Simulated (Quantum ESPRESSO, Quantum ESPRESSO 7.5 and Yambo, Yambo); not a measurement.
## How the form of the self-energy moves the gap of AgRhO2 (R-3m)

Wanted: the gap of AgRhO2 (R-3m) under several approximations, with cost.

Method: PBEsol and many-body steps on it, plane waves, in Quantum ESPRESSO 7.5 and Yambo 5.3.0.

## Step 1: The starting structure

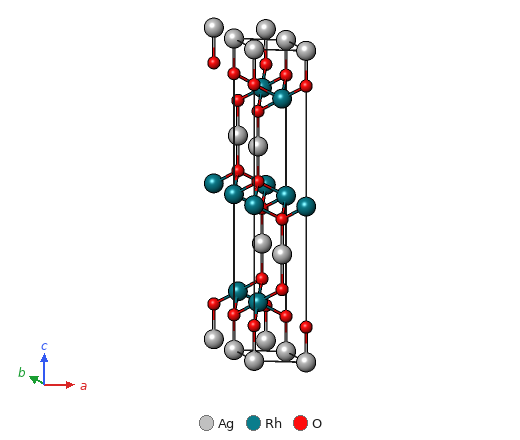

Start, viewed slightly off an axis; silver light grey, rhodium blue, oxygen red. 1×2×1 cells are drawn. This picture shows the conventional cell, with its axes. Some periodic images of atoms are drawn too.

The cell and positions are those that the Materials Project relaxed with its own functionals (PBE, PBE+U or r2SCAN), kept fixed.

## Step 2: Empty states on the mesh, 4×4×4 mesh, 183 bands

This step: Quantum ESPRESSO 7.5; DFT, PBEsol, plane waves, norm-conserving pseudopotentials.

The sums over transitions need many empty states on a uniform mesh; this step solves for them.

pw.in reads:

```
&control
  calculation = 'nscf'
  prefix = 'x'
  outdir = 'o'
  pseudo_dir = 'pseudo'
/
&system
  ibrav = 0
  nat = 4
  ntyp = 3
  ecutwfc = 80.0
  nbnd = 183
  force_symmorphic = .true.
/
&electrons
  conv_thr = 1e-9
  electron_maxstep = 80
  diago_full_acc = .true.
  diago_thr_init = 5e-6
/
ATOMIC_SPECIES
  Ag 107.87 Ag.upf
  Rh 102.91 Rh.upf
  O 15.999 O.upf
CELL_PARAMETERS angstrom
  1.5592178274 0.9002148324 6.3331222100
  -1.5592178274 0.9002148324 6.3331222100
  0.0000000000 -1.8004296647 6.3331222100
ATOMIC_POSITIONS crystal
  Ag 0.0000000000 0.0000000000 0.0000000000
  Rh 0.5000000000 0.5000000000 0.5000000000
  O 0.8869750000 0.8869750000 0.8869750000
  O 0.1130250000 0.1130250000 0.1130250000
K_POINTS automatic
  4 4 4 0 0 0
```

Launch:

```bash
$ OMP_NUM_THREADS=1 mpirun -n 4 pw.x -nk 4 -in pw.in > pw.out
```

Output:

```text
Program PWSCF v.7.5 starts

     This program is part of the open-source Quantum ESPRESSO suite
     for quantum simulation of materials; please cite
         "P. Giannozzi et al., J. Phys.:Condens. Matter 21 395502 (2009);
         "P. Giannozzi et al., J. Phys.:Condens. Matter 29 465901 (2017);
         "P. Giannozzi et al., J. Chem. Phys. 152 154105 (2020);
     in publications or presentations arising from this work. More details at

     Atomic positions and unit cell read from directory:
     o/x.save/

     Message from routine setup:
[...]
60.1943  61.0103  61.0250  61.7085  62.0687  63.2045  64.1257  65.1504
     [... 11 further rows ...]
   115.2797 115.6216 115.7549 116.4264 117.3667 117.6034 118.4860 118.9160
   119.3393 119.8940 119.9371 120.9255 121.1836 121.7692 121.8632

          k =-0.5278-0.3047 0.1733 (  4369 PWs)   bands (ev):

     [... further k-points ...]

     highest occupied, lowest unoccupied level (ev):    12.4115   13.0339

     XML data file, pseudopotentials, collected wavefunctions

=------------------------------------------------------------------------------=
   JOB DONE.
=------------------------------------------------------------------------------=
```

Elapsed: 72 s, on 4 MPI ranks of Arm Neoverse V1, shared host; peak memory 0.54 GiB; 4.8 min of CPU time.

Numbers from this step:

```yaml
gap: 0.6223 eV
k_of_the_valence_top: -0.5, -0.5, -0.5
k_of_the_conduction_bottom: 0.25, -0.5, -0.5
least_direct_gap: 0.6964 eV
k_points_computed: 13
lowest_point_of_the_top_converged_band_above_the_valence_top: 109.2825 eV
```

On this mesh the gap is 0.622 eV.

The density comes from a self-consistent run that is not shown.

## Step 3: Conversion and set-up

This step: Yambo 5.3.0; conversion and set-up on PBEsol, plane waves, norm-conserving pseudopotentials.

The states are converted to the many-body program's format and the q mesh is built.

Launch:

```bash
$ (cd o/x.save; p2y > p2y.log; mv SAVE ../..); yambo > setup.log
```

Output:

```text
 Yambo, version 5.3.0

 [02] CORE Variables Setup
 =========================

  [02.01] Unit cells
  ==================

  Cell kind             :  Unknown
  Atoms in the cell     :  Ag  Rh  O
  number of Ag atoms    :  1
  number of Rh atoms    :  1
  number of O  atoms    :  2

  List of atomic masses
  Mass of Ag    :  107.8700
  Mass of Rh    :  102.9100
  Mass of O     :  15.99900

  List of atomic coordinates    : [cc]
  Ag1       :  0.000000  0.000000  0.000000  order 1
  Rh1       :   0.0000      0.94486E-10   17.952      order 2
[...]
Q [ 1]         [rlu]:  0.000000  0.000000  0.000000
 Q [ 2]         [rlu]:  0.16170E-16  0.30048E-16  0.25000
 Q [ 3]         [rlu]: -0.89173E-16 -0.89173E-16 -0.50000
[...]
Q [ 8]         [rlu]:  0.250000  0.250000  0.250000
 Q [ 9]         [rlu]:  0.250000  0.250000  0.500000
 Q [10]         [rlu]:  0.250000  0.250000 -0.250000
 Q [11]         [rlu]:  0.250000  0.500000  0.500000
 Q [12]         [rlu]:  0.250000  0.500000  0.750000
 Q [13]         [rlu]: -0.500000 -0.500000 -0.500000

  [03.01] X indexes
  =================

   [03.01.01] Sigma indexes
   ========================

 [06] Game Over & Game summary
```

## Step 4: G0W0, Godby-Needs plasmon pole

Now the one-shot GW correction: screening in the RPA, then the self-energy of the levels asked for.

This step: G0W0 on PBEsol, plane waves, norm-conserving pseudopotentials.

gw2.in reads:

```
HF_and_locXC
gw0
dyson
ppa
em1d
rim_cut
RandQpts= 1000000
RandGvec= 1 RL
EXXRLvcs= 80 Ry
VXCRLvcs= 320 Ry
Chimod= "HARTREE"
% BndsRnXp
 1 | 88 |
%
NGsBlkXp= 8.5 Ry
% LongDrXp
 1 | 1 | 1 |
%
% GbndRnge
 1 | 88 |
%
DysSolver= "n"
ExtendOut
PPAPntXp= 27.21138 eV
% QPkrange
 13 | 13 | 23 | 26 |
 11 | 11 | 23 | 26 |
 1 | 1 | 23 | 26 |
%
```

Launch:

```bash
$ OMP_NUM_THREADS=1 mpirun -n 4 yambo -F gw2.in -J gw2 -C gw2 > gw2.log
```

Output:

```text
 Yambo, version 5.3.0

 [02] CORE Variables Setup
 =========================

  [... cell, symmetries and grids as in the set-up ...]

  [02.05] Energies & Occupations
  ==============================

  [X] === General ===
  [X] Electronic Temperature                        :  0.000000  0.000000 [eV K]
  [X] Bosonic    Temperature                        :  0.000000  0.000000 [eV K]
  [X] Finite Temperature mode                       : no
  [X] El. density                                   :  0.89995E+24 [cm-3]
  [X] Fermi Level                                   :  12.41153 [eV]

  [X] === Gaps and Widths ===
  [X] Conduction Band Min                           :  0.622327 [eV]
  [X] Valence Band Max                              :  0.000000 [eV]
  [X] Filled Bands                                  :  24
  [X] Empty Bands                                   :   25  183
  [X] Direct Gap                                    :  0.696431 [eV]
  [X] Direct Gap localized at k                     :  11
  [X] Indirect Gap                                  :  0.622327 [eV]
  [X] Indirect Gap between kpts                     :  13  11
  [X] Last valence band width                       :  0.940270 [eV]
  [X] 1st conduction band width                     :  1.300697 [eV]

 [03] Transferred momenta grid and indexing
 ==========================================

 IBZ Q-points                                      :  13
 BZ  Q-points                                      :   64

 K/Q-points units:
 rlu = crystal or reduced units; cc = cartesian coordinates; iku = interal k-units

 Q [ 1]         [rlu]:  0.000000  0.000000  0.000000
 Q [ 2]         [rlu]:  0.16170E-16  0.30048E-16  0.25000
 Q [ 3]         [rlu]: -0.89173E-16 -0.89173E-16 -0.50000
 Q [ 4]         [rlu]: -0.48287E-17  0.25000      0.25000
 Q [ 5]         [rlu]: -0.18030E-15  0.25000      0.50000
 Q [ 6]         [rlu]: -0.38909E-16  0.25000     -0.25000
 Q [ 7]         [rlu]: -0.10136E-15 -0.50000     -0.50000
 Q [ 8]         [rlu]:  0.250000  0.250000  0.250000
 Q [ 9]         [rlu]:  0.250000  0.250000  0.500000
 Q [10]         [rlu]:  0.250000  0.250000 -0.250000
 Q [11]         [rlu]:  0.250000  0.500000  0.500000
 Q [12]         [rlu]:  0.250000  0.500000  0.750000
 Q [13]         [rlu]: -0.500000 -0.500000 -0.500000

 [04] Coloumb potential Random Integration (RIM)
 ===============================================

  [04.01] RIM initialization
  ==========================

  * Diagonal components only detected *

  8 x (sBL volume)        :  0.086145 [a.u.]
  sBZ random points       :  1000000
  Points outside the sBZ  :   7994748
  RL volume               :  0.689161 [a.u.]
  Integrated volume       :  0.689614 [a.u.]

  [04.02] RIM integrals
  =====================

  Gamma point sphere radius             :  0.080111 [a.u.]
  Points outside the sphere             :   808970
  [Int_sBZ(q=0) 1/q^2]*(Vol_sBZ)^(-1/3) =:  7.274911
                                 should be <:  7.795600

  Summary of Coulomb integrals for non-metallic bands |Q|[au] RIM/Bare

  Q [1] 0.100000E-4 0.933207 * Q [8] 0.131251 0.672751
  Q [13] 0.262502 0.884900 * Q [2] 0.310883 1.134158
  Q [4] 0.319985 1.113736 * Q [9] 0.354062 1.055417
  Q [11] 0.377607 1.035194 * Q [6] 0.533107 1.044774
  Q [5] 0.549026 1.037560 * Q [12] 0.594231 1.023195
  Q [10] 0.617131 1.032754 * Q [3] 0.621766 1.031353
  Q [7] 0.639971 1.026292

 [WARNING] [Xp] User bands 1-88 break level degeneracy

 [05] Dipoles
 ============

  [05.01] Setup: observables and procedures
  =========================================

  [WARNING] [x,Vnl] slows the Dipoles computation. To neglect it rename the ns.kb_pp file

 [06] Dynamic Dielectric Matrix (PPA)
 ====================================

 [WR./gw2//ndb.pp]---------------------------------------------------------------
  Brillouin Zone Q/K grids (IBZ/BZ)                :   13   64   13   64
  RL vectors                                       :   5845 [WF]
  Coulomb cutoff potential                         : none
[...]
RL vectors in the sum                            :   5845
  [r,Vnl] included                                 : yes
  Field direction                                  :  0.577350E-5  0.577350E-5  0.577350E-5
  BZ energy Double Grid                            : no
  BZ energy DbGd points                            : 0
  BZ Q point size factor                           : -1.000000
  X Optical Averaged directions                    : none

 [07] Local Exchange-Correlation + Non-Local Fock
 ================================================

 [VXC] Plane waves :   34827
 [EXS] Plane waves :   4397

 QP @ state[ 1 ] K range:  1  1
 QP @ state[ 1 ] b range:  23  26
 QP @ state[ 2 ] K range:  11  11
 QP @ state[ 2 ] b range:  23  26
 QP @ state[ 3 ] K range:  13  13
 QP @ state[ 3 ] b range:  23  26

 [xc] Functional : Perdew, Burke & Ernzerhof SOL(X)+Perdew, Burke & Ernzerhof SOL(C)
 [xc] LIBXC used to calculate xc functional
  PP Number of Atomic Species                      :  3
  NLCC RL compoments                               :   34827
  PP Number of Atomic Species                      :  3
  NLCC RL compoments                               :   34827

 [xc] E_xc :  -31.83653 [Ha]
      E_xc :  -63.67307 [Ry]

  Local XC kind (lXC) : Perdew, Burke & Ernzerhof SOL(X)+Perdew, Burke & Ernzerhof SOL(C)
  Non-Local XC kind (nlXC) : Hartree-Fock

  Corrections @ K [1] :  [eV]
 <23|nlXC|23> = -27.22993  0.97507E-17 <23|lXC|23> = -21.86069  0.000000
 <24|nlXC|24> = -23.71086 -0.29063E-17 <24|lXC|24> = -19.91745 -0.18882E-15
 <25|nlXC|25> = -17.80798 -0.12213E-16 <25|lXC|25> = -20.04259  0.000000
 <26|nlXC|26> = -18.08166  0.12240E-17 <26|lXC|26> = -23.17490  0.37763E-15

  Corrections @ K [11] :  [eV]
 <23|nlXC|23> = -27.67997  0.88451E-17 <23|lXC|23> = -22.33113  0.000000
 <24|nlXC|24> = -27.12336  0.41996E-17 <24|lXC|24> = -22.43656 -0.27142E-15
[...]
Corrections @ K [13] :  [eV]
[...]
<24|nlXC|24> = -26.11701 -0.55373E-17 <24|lXC|24> = -21.75178 -0.37763E-15
 <25|nlXC|25> = -17.09209 -0.13881E-16 <25|lXC|25> = -20.37948  0.18882E-15
 <26|nlXC|26> = -17.76757  0.95306E-18 <26|lXC|26> = -22.88998  0.18882E-15

  [07.01] Hartree-Fock occupations report
  =======================================

  [Hartree-Fock] === General ===
  [Hartree-Fock] Electronic Temperature             :  0.000000  0.000000 [eV K]
  [Hartree-Fock] Bosonic    Temperature             :  0.000000  0.000000 [eV K]
  [Hartree-Fock] Finite Temperature mode            : no
  [Hartree-Fock] El. density                        :  0.89995E+24 [cm-3]
  [Hartree-Fock] Fermi Level                        :  12.41153 [eV]

  [Hartree-Fock] === Gaps and Widths ===
  [Hartree-Fock] Conduction Band Min                :  0.809428 [eV]
  [Hartree-Fock] Valence Band Max                   : -0.168262 [eV]
  [Hartree-Fock] Filled Bands                       :  24
  [Hartree-Fock] Empty Bands                        :   25  183
  [Hartree-Fock] Direct Gap                         :  1.184215 [eV]
  [Hartree-Fock] Direct Gap localized at k          :   4
  [Hartree-Fock] Indirect Gap                       :  0.977691 [eV]
  [Hartree-Fock] Indirect Gap between kpts          :   5   4
  [Hartree-Fock] Last valence band width            :  4.592641 [eV]
  [Hartree-Fock] 1st conduction band width          :  4.394205 [eV]

 [08] Dyson equation: Newton solver
 ==================================

  [08.01] G0W0 (W PPA)
  ====================

  [  GW  ] Bands range     :    1   88
  [GW/PPA] G damping       :  0.100000 [eV]

  QP @ state[ 1 ] K range:  1  1
  QP @ state[ 1 ] b range:  23  26
  QP @ state[ 2 ] K range:  11  11
  QP @ state[ 2 ] b range:  23  26
  QP @ state[ 3 ] K range:  13  13
  QP @ state[ 3 ] b range:  23  26

   Sc/G bands                                       :    1   88
   Sc/G damping                                     :  0.100000 ev
   Sc bands terminator                              : no
   Sx RL components                                 :   4397

   QP @ state[ 1 ] K range                          :  1  1
   QP @ state[ 1 ] b range                          :  23  26
   QP @ state[ 2 ] K range                          :  11  11
   QP @ state[ 2 ] b range                          :  23  26
   QP @ state[ 3 ] K range                          :  13  13
   QP @ state[ 3 ] b range                          :  23  26
   GF energies kind                                 : Perdew, Burke & Ernzerhof SOL(X)+Perdew, Burke & Ernzerhof SOL(C)
   GF WF`s kind                                     : Perdew, Burke & Ernzerhof SOL(X)+Perdew, Burke & Ernzerhof SOL(C)
   Xs energies kind                                 : Perdew, Burke & Ernzerhof SOL(X)+Perdew, Burke & Ernzerhof SOL(C)
   Xs WF`s kind                                     : Perdew, Burke & Ernzerhof SOL(X)+Perdew, Burke & Ernzerhof SOL(C)

 [11] Game Over & Game summary
```

This step gave:

```
G0W0 gap on the points computed              : 1.012 eV
starting gap on the mesh                     : 0.6223 eV
k of the valence top                         : -0.5, -0.5, -0.5
k of the conduction bottom                   : 0.25, -0.5, -0.5
least direct G0W0 gap on the computed points : 1.071 eV
Z at the valence top                         : 0.7605
Z at the conduction bottom                   : 0.7792
```

The gap on the mesh goes from 0.62 eV to 1.01 eV, a correction of +0.39 eV.

(Continued in part 2 of 2.)

[Paths, hosts, dates, memory and timing lines, banners, echoed tables and standing remarks are left out of the program output.]

[Logs are printed without paths, hosts, clocks, repeated set-up lines and the standing remarks that a program may print on its own settings, such as how far it seeks lower states.]

[Runs of the session that timed out or met a known fault of the program may be left out.]

[Hosts, paths, dates, database ids (printed as entryN), source tags and the programs' standing remarks are cut or masked in the printed files.]
